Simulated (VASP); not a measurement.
# Neighbours in TaC, shell by shell

Tantalcarbide (TaC), cubic, space group Fm3̄m (No. 225), a = 4.443 Å. This is the relaxed structure, by PBEsol in VASP.

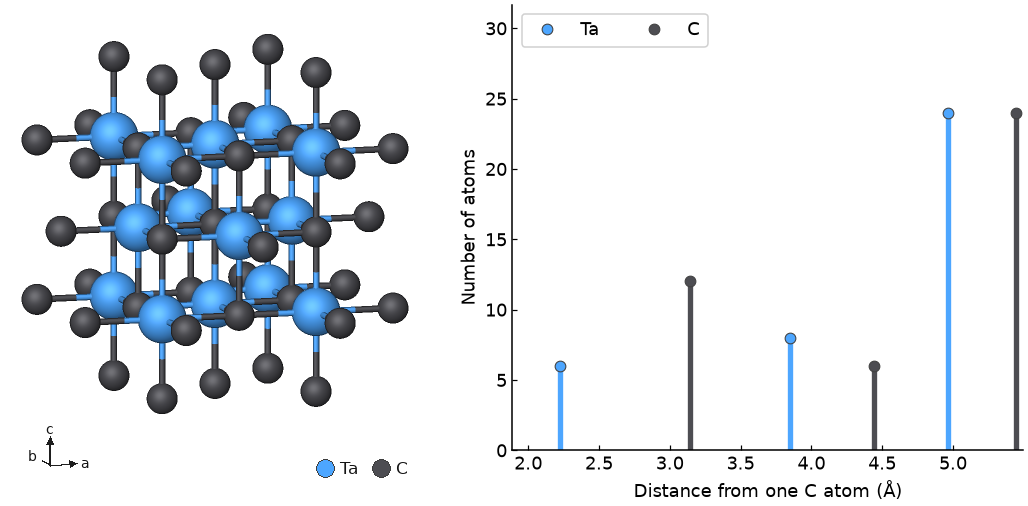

Counting outward from one C, the atoms come in shells: 6 Ta at 2.22 Å, 12 C at 3.14 Å, 8 Ta at 3.85 Å and 6 C at 4.44 Å. These are the distances at which a pair distribution function of the crystal peaks. The nearest other C atoms lie 3.14 Å away, 1.41 times as far as the first shell.

| distance (Å) | element | atoms |
| --- | --- | --- |
| 2.222 | Ta | 6 |
| 3.142 | C | 12 |
| 3.848 | Ta | 8 |
| 4.443 | C | 6 |
| 4.968 | Ta | 24 |
| 5.442 | C | 24 |

Cost of the run (VASP, cell relaxation, PBEsol, TaC, 2 atoms, k-mesh 18×18×18, cutoff 680 eV): 23 s of wall time on 4 MPI ranks of Intel Xeon 6975P-C (Granite Rapids), shared host.
